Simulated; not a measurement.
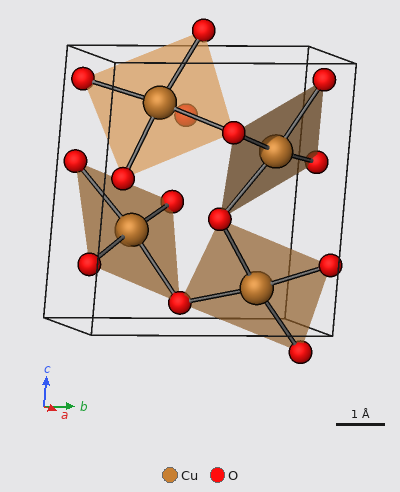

Fig. 1: The input geometry (polyhedral view of the reduced cell, seen slightly off an axis; polyhedra are completed across the faces of the cell). An atom can appear more than once, as a periodic image.

## Run report: Cu2O3, single-point calculation

Cu2O3 (10 atoms in the cell), computed with DFT r2SCAN, scalar-relativistic, plane waves, PAW, no spin polarisation.

The structure derives from a Materials Project entry. It belongs to a series of runs on one base structure; here: functional: r2SCAN. Figures and captions count atoms from 1; the log counts them from 0 in places.

### Input file
```yaml
crystal:
  lattice:
    - [1.702711758, -5.9716372305, 0.0]
    - [1.702711758, 5.9716372305, 0.0]
    - [-1.6964385785, 0.0, 4.8023628964]
  atoms:
    - { symbol: Cu, position: [0.33358397, 0.67744775, 0.2671695] }
    - { symbol: Cu, position: [0.67744775, 0.33358397, 0.7671695] }
    - { symbol: Cu, position: [0.31540829, 0.15956471, 0.23276091] }
    - { symbol: Cu, position: [0.15956471, 0.31540829, 0.73276091] }
    - { symbol: O, position: [0.91693662, 0.16642981, 0.00010614] }
    - { symbol: O, position: [0.81395022, 0.22715632, 0.53709697] }
    - { symbol: O, position: [0.22715632, 0.81395022, 0.03709697] }
    - { symbol: O, position: [0.16642981, 0.91693662, 0.50010614] }
    - { symbol: O, position: [0.52686089, 0.44013719, 0.96275922] }
    - { symbol: O, position: [0.44013719, 0.52686089, 0.46275922] }
basis:
  ecutwfc: 500
kpoints:
  mp_grid: { grid: [12, 12, 8] }
hamiltonian:
  xc: r2scan
scf:
  occupations: { method: gaussian, width: 0.01 }
output:
  forces: true
  stress: true
  eigenvalues: true
  write_density: true
  write_potential: true
  elf: true
  volumetric_format: npy
```

Machine: 2 threads of Intel Xeon @ 2.50GHz (Skylake/Cascade Lake), 189 GiB of memory available, shared host.

Launch command:
```bash
dft run input.yaml --threads 2 --pin off --max-ram 5120MiB --backend cpu --events-out ev --progress --plain --runs-dir out
```

### Log
```
Engine: dft, x86_64-unknown-linux-gnu
Pseudopotentials: kind: paw
Pseudopotential: Cu, paw, valence charge 19, recommended cutoff 500 eV (meta_gga), Cu.paw
Pseudopotential: O, paw, valence charge 6, recommended cutoff 500 eV (meta_gga), O.paw
Functional definition: r2SCAN
  parameter k0 = 0.174
  parameter k1 = 0.065
  parameter a1 = 4.9479
  exchange = r2scan_x(k0 = k0, k1 = k1, a1 = a1)
  correlation = r2scan_c
Crystal: 10 atoms, lattice volume = 97.661 Å³
Basis set: ecut = 500 eV, 2491 PW (Γ), exchange–correlation on 192×192×160 points (64 copies of the dense FFT grid, shifted against one another)
Bands: 68, of which v1, the nominal top of the filled ones, is band 56 counted from 1 (55 counted from 0)
Symmetry: 2 space group operations
Space group: Cc (ITA 9), of the structure as read, at distance tolerance 4.6e-5 Å
k-points: 320 of 1152 (time reversal used)
Non-local potential: Cu, projectors of the file, l = 0: 3, l = 1: 2, l = 2: 3, l = 3: 1
Non-local potential: O, projectors of the file, l = 0: 2, l = 1: 2, l = 2: 1
PAW form: soft (Blöchl's): semilocal exchange-correlation on the pseudo side does not see the compensation charge
PAW frozen core: Cu, regenerated for the run's functional (the file was generated under x = pbe(κ = 0.804, μ = 0.2195149727645171), c = pbe(β = 0.06672455060314922))
PAW frozen core: O, regenerated for the run's functional (the file was generated under x = pbe(κ = 0.804, μ = 0.2195149727645171), c = pbe(β = 0.06672455060314922))
PAW one-centre angular grid: Cu, 590 points (default); XC on 160 Gauss nodes
PAW one-centre angular grid: O, 302 points (default); XC on 160 Gauss nodes
Initial density: superposition of atomic densities (neutral atoms: chi_scale 0, normalization atom), corrected by the library's trained network
Initial wavefunctions: pseudopotential atomic-orbital guess
Functional: x = r2scan, c = r2scan; τ floored in thin density (d = 2e-4 eV/Å³)
SCF iter   1: F=—  HF=-29926.305968 eV  |F-HF|=—  |Δ(HF+E_count)|=         —  Δρ=1.87e-2  dr2=1.81e-1  dr2_τ=3.46e-1  ethr=1.77e-3  ⟨swp⟩=6.2  Hψ=78313  notcnv=0  defer=110
preconditioner: auto → Resta (q_TF=auto, 2.791 Å⁻¹)  ε∞=7.7  [insulator: Δε(μ)=0.480 eV  Ē_g=12.981 eV  σ=0.010 eV  W_gap=1.00  n_scr=40 (ndim 8)  ℏωp=33.6 eV  f_vac=0.046  D(μ)=0.00/eV (n_scr^D=0)  ε∞_Penn≈7.7]
SCF iter   2: F=—  HF=-29926.372514 eV  |F-HF|=—  |Δ(HF+E_count)|=   6.65e-2  Δρ=1.14e-2  dr2=4.43e-2  dr2_τ=5.76e-3  ethr=1.62e-4  ⟨swp⟩=2.0  Hψ=39243  notcnv=0  defer=2560
SCF iter   3: F=—  HF=-29926.379683 eV  |F-HF|=—  |Δ(HF+E_count)|=   7.17e-3  Δρ=7.98e-3  dr2=4.96e-2  dr2_τ=2.42e-3  ethr=3.96e-5  ⟨swp⟩=2.2  Hψ=31520  notcnv=0  defer=2560
SCF iter   4: F=—  HF=-29926.371757 eV  |F-HF|=—  |Δ(HF+E_count)|=   7.93e-3  Δρ=3.95e-3  dr2=8.16e-3  dr2_τ=1.95e-4  ethr=3.96e-5  ⟨swp⟩=2.0  Hψ=31339  notcnv=0  defer=2560
SCF iter   5: F=—  HF=-29926.370718 eV  |F-HF|=—  |Δ(HF+E_count)|=   1.04e-3  Δρ=1.00e-3  dr2=6.88e-4  dr2_τ=8.49e-5  ethr=7.29e-6  ⟨swp⟩=2.3  Hψ=28535  notcnv=0  defer=2560
SCF iter   6: F=—  HF=-29926.370738 eV  |F-HF|=—  |Δ(HF+E_count)|=   1.96e-5  Δρ=5.28e-4  dr2=1.99e-4  dr2_τ=1.48e-5  ethr=6.14e-7  ⟨swp⟩=2.4  Hψ=30374  notcnv=0  defer=2560
SCF iter   7: F=—  HF=-29926.370777 eV  |F-HF|=—  |Δ(HF+E_count)|=   3.97e-5  Δρ=5.80e-4  dr2=2.44e-4  dr2_τ=4.03e-6  ethr=1.78e-7  ⟨swp⟩=2.0  Hψ=30354  notcnv=0  defer=2560
SCF iter   8: F=—  HF=-29926.370751 eV  |F-HF|=—  |Δ(HF+E_count)|=   2.61e-5  Δρ=1.25e-4  dr2=1.22e-5  dr2_τ=6.80e-7  ethr=1.78e-7  ⟨swp⟩=2.9  Hψ=30503  notcnv=0  defer=2560
SCF iter   9: F=—  HF=-29926.370800 eV  |F-HF|=—  |Δ(HF+E_count)|=   4.84e-5  Δρ=2.85e-5  dr2=6.48e-7  dr2_τ=5.28e-8  ethr=1.09e-8  ⟨swp⟩=3.0  Hψ=31965  notcnv=0  defer=2560
SCF iter  10: F=—  HF=-29926.370800 eV  |F-HF|=—  |Δ(HF+E_count)|=   2.65e-7  Δρ=2.13e-5  dr2=2.52e-7  dr2_τ=1.70e-8  ethr=5.79e-10  ⟨swp⟩=2.1  Hψ=32873  notcnv=0  defer=2560
SCF iter  11: F=-29926.370800 eV  HF=-29926.370800 eV  |F-HF|=2.13e-8  |Δ(HF+E_count)|=   4.07e-8  Δρ=6.93e-6  dr2=4.37e-8  dr2_τ=2.63e-9  ethr=8.93e-11  ⟨swp⟩=12.6  Hψ=145062  notcnv=0
SCF 1 converged in 11 iterations: F = -29926.370800 eV  dr2 = 4.37e-8
  greatest PAW one-centre occupation: 1.000 electrons in one spin orbital (limit 2), on the Cu atom at site 1 (counted from 0), in its partial waves of l = 0
```

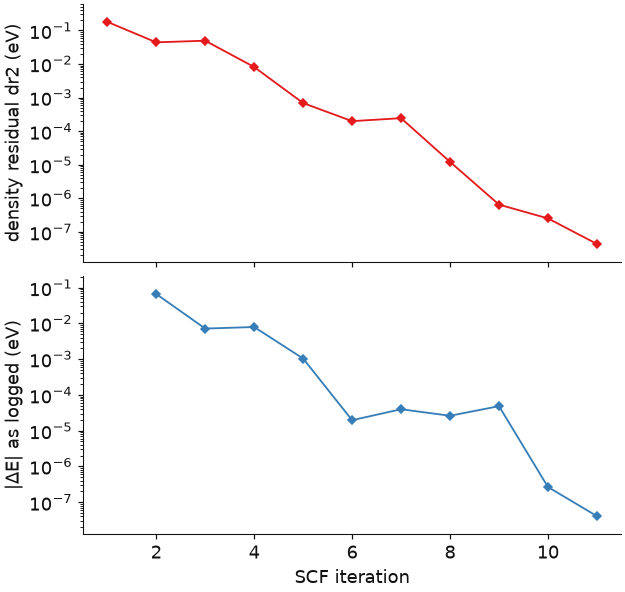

Fig. 2: Convergence of the self-consistent field: density residual dr2 and size of the energy change against the SCF iteration. The residual falls almost steadily, with no more than small rises.

```
SCF converged after 11 iterations
Free energy (F): -29926.370800 eV
Harris-Foulkes:  -29926.370800 eV  (|F-HF|=2.13e-8)
Internal energy: -29926.370800 eV  (E = F + TS)
E sigma→0 (E₀):  -29926.370800 eV
Fermi energy:    9.762654 eV
--- Per-component energies (eV) ---
  E_band       = -2048.768389
  E_kinetic    = 2231.982073
  E_local      = -20994.336626  (includes V_loc(G=0)·N_el)
  E_nonlocal   = 1821.565904
  E_hartree    = 9015.725417
  E_xc         = -772.588842
  E_vxc        = -1126.782337  (∫ρ·V_xc dr)
  E_paw        = -7620.203411  (= ΣΔE_a)
  E_vpaw       = -2087.731033  (= ΣTr[D̂ρ^β])
  E_aug_tail   = 0.006209  (compensation charges beyond the density's cutoff)
  E_vtau       = 75.098346  (kinetic-family band-sum trace: ∫τ·v_τ [+ j·A + Jᵃ·Aᵃ] dr)
  E_ewald      = -13607.125446
  E_core_change = -1.396077  (= ΣΔE_core)
  E_smearing   = -0.000000  (= −TS)
  E_closure    = -0.000000  (closes the sum)
  Σ components = -29926.370800   (vs F -29926.370800, Δ=0.00e0)
--- Forces (eV/Å), atoms counted from 1 ---
  atom   1  Cu    -0.00222137     0.03160487    -0.10441556
  atom   2  Cu    -0.00222137    -0.03160487    -0.10441556
  atom   3  Cu     0.04305780     0.02888284     0.05873661
  atom   4  Cu     0.04305780    -0.02888284     0.05873661
  atom   5  O      0.09587551     0.02651008     0.03739778
  atom   6  O     -0.06878111     0.04815316     0.03435035
  atom   7  O     -0.06878111    -0.04815316     0.03435035
  atom   8  O      0.09587551    -0.02651008     0.03739778
  atom   9  O     -0.06796649     0.05012886    -0.02606351
  atom  10  O     -0.06796649    -0.05012886    -0.02606351
  max |Σ_I F_I| component: 7.13e-5 eV/Å
--- Stress (GPa, compression-positive) ---
       -0.087004       0.000000      -0.163122
        0.000000      -0.595855       0.000000
       -0.163121       0.000000      -0.985502
  P = ⅓ Tr σ = -0.5561 GPa (-5.561 kbar)
--- Band table (eV; the first three rows and the last of 320) ---
  k-point 0: bands = ["-107.3007", "-107.3005", "-107.2959", "-107.2958", "-63.4486", "-63.4460", "-63.4373", "-63.4364", "-63.3624", "-63.3601", "-63.3572", "-63.3546", "-62.4494", "-62.4492", "-62.4444", "-62.4440", "-10.7592", "-9.4545", "-9.2198", "-8.9521", "-8.8401", "-8.2776", "2.4066", "3.0118", "3.5030", "4.1885", "4.2578", "4.3014", "4.3159", "4.3851", "4.5730", "5.3850", "5.3885", "5.4572", "6.1615", "6.2286", "6.2503", "6.2731", "6.6637", "6.8860", "6.8898", "7.0639", "7.0893", "7.3314", "7.4313", "7.6575", "7.7646", "7.9240", "8.0067", "8.1466", "8.3910", "8.6592", "8.7229", "9.2412", "9.3047", "9.4259", "10.4621", "11.1449", "11.2505", "11.5549", "15.3196", "18.7239", "18.7675", "19.5372", "19.9588", "21.1987", "21.6659", "21.9076"]
  k-point 1: bands = ["-107.3007", "-107.3005", "-107.2959", "-107.2958", "-63.4484", "-63.4461", "-63.4372", "-63.4364", "-63.3623", "-63.3603", "-63.3570", "-63.3546", "-62.4495", "-62.4493", "-62.4443", "-62.4439", "-10.7117", "-9.4809", "-9.2062", "-8.9805", "-8.8384", "-8.3123", "2.5481", "3.0298", "3.5321", "3.7668", "3.9298", "4.2726", "4.6565", "4.7093", "4.8518", "5.1106", "5.4342", "5.6905", "6.1561", "6.1607", "6.2526", "6.2976", "6.6789", "6.6916", "6.8840", "7.0657", "7.0952", "7.2359", "7.5437", "7.6038", "7.6444", "7.8417", "7.8665", "8.2952", "8.4774", "8.6795", "8.8060", "9.0075", "9.4343", "9.4479", "10.4516", "11.1299", "11.1731", "11.5915", "15.5414", "18.6165", "18.6475", "19.6794", "19.7992", "20.8526", "21.9317", "21.9379"]
  k-point 2: bands = ["-107.3006", "-107.3005", "-107.2959", "-107.2958", "-63.4481", "-63.4463", "-63.4372", "-63.4365", "-63.3622", "-63.3607", "-63.3566", "-63.3548", "-62.4497", "-62.4495", "-62.4440", "-62.4437", "-10.5737", "-9.5970", "-9.1677", "-9.0057", "-8.8402", "-8.4087", "2.8643", "3.1452", "3.3853", "3.5988", "3.7014", "4.2415", "4.7001", "4.9266", "5.2162", "5.3197", "5.4395", "5.8677", "5.8800", "6.1541", "6.2748", "6.3299", "6.4742", "6.8290", "6.8958", "6.9874", "7.0498", "7.0540", "7.2908", "7.5629", "7.6369", "7.6867", "7.7848", "8.4290", "8.5025", "8.7178", "8.7851", "9.0411", "9.4549", "9.5158", "10.4307", "10.8866", "11.2589", "11.6176", "16.1169", "18.3710", "18.4522", "19.3615", "19.8708", "20.3913", "22.1195", "22.5522"]
  k-point 319: bands = ["-107.3005", "-107.3005", "-107.2959", "-107.2959", "-63.4471", "-63.4471", "-63.4369", "-63.4369", "-63.3607", "-63.3607", "-63.3565", "-63.3565", "-62.4499", "-62.4499", "-62.4436", "-62.4436", "-9.8784", "-9.8784", "-9.5078", "-9.5078", "-8.4583", "-8.4583", "3.4681", "3.4681", "3.6786", "3.6786", "4.0094", "4.0094", "4.4854", "4.4854", "5.1028", "5.1028", "5.2569", "5.2569", "5.9552", "5.9552", "5.9890", "5.9890", "6.8072", "6.8072", "7.0049", "7.0049", "7.4661", "7.4661", "7.5687", "7.5687", "7.7977", "7.7977", "8.0384", "8.0384", "8.5558", "8.5558", "9.0226", "9.0226", "9.3902", "9.3902", "10.5528", "10.5528", "11.1199", "11.1199", "17.8511", "17.8511", "18.7811", "18.7811", "19.1396", "19.1396", "23.6806", "23.6806"]
```

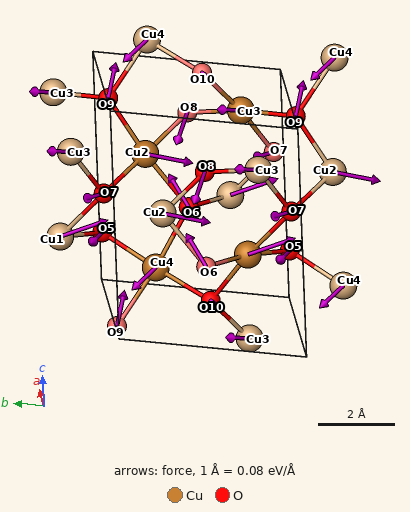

Fig. 3: Forces on the atoms as pink arrows (ball-and-stick view of the reduced cell, seen at an oblique angle; neighbours outside the cell are drawn fainter; atoms are numbered from 1 in the order of the input). The largest act on Cu1, Cu2 (0.11 eV/Å); O5, O8 (0.11 eV/Å); O6, O7, O9, O10 (0.09 eV/Å); Cu3, Cu4 (0.08 eV/Å). The geometry is not a stationary point of this energy.

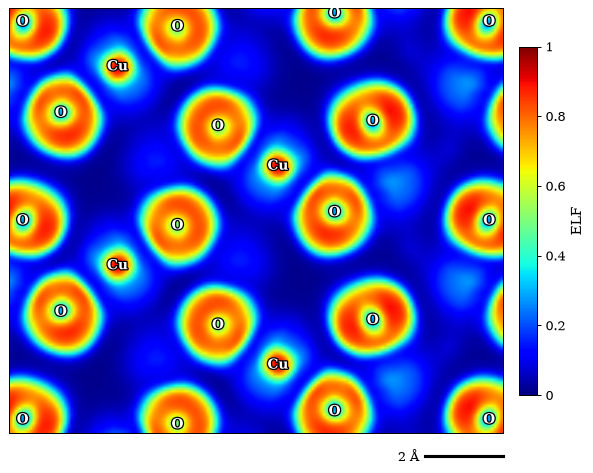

Fig. 4: ELF on the (101̄) plane of the conventional cell. Atoms in the plane: Cu and O. Cu–O (1.85 Å): the ELF is about 0.30 at the midpoint. The strong features right at Cu lie inside the PAW spheres (semicore, d or f shells) and say nothing about bonding. The fields are those of the smooth PAW valence density.

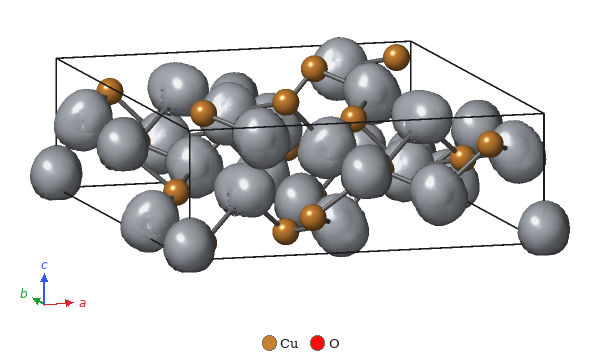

Fig. 5: Isosurface of the electron localisation function at 0.75 (grey), seen slightly off an axis. Core shells and regions of very low density are left out. Sticks mark near contacts. The outline is the cell set on symmetry axes. Profiles from the grid: Cu–O (1.79 Å): the ELF is about 0.30 at the midpoint. Cu–O (1.85 Å): the ELF is about 0.30 at the midpoint.

### Summary

```csv
quantity,value
outcome,converged
space group (tolerance 0.01 Å),Fdd2 (43)
electrons treated,112
free energy,−29926.3708 eV
Fermi energy,9.763 eV
gap on the k-point mesh,0.40 eV
pressure,−0.56 GPa
largest force (length of the vector),0.109 eV/Å
wall time,7.7 min (CPU time 15 min)
peak memory,2.1 GiB
```
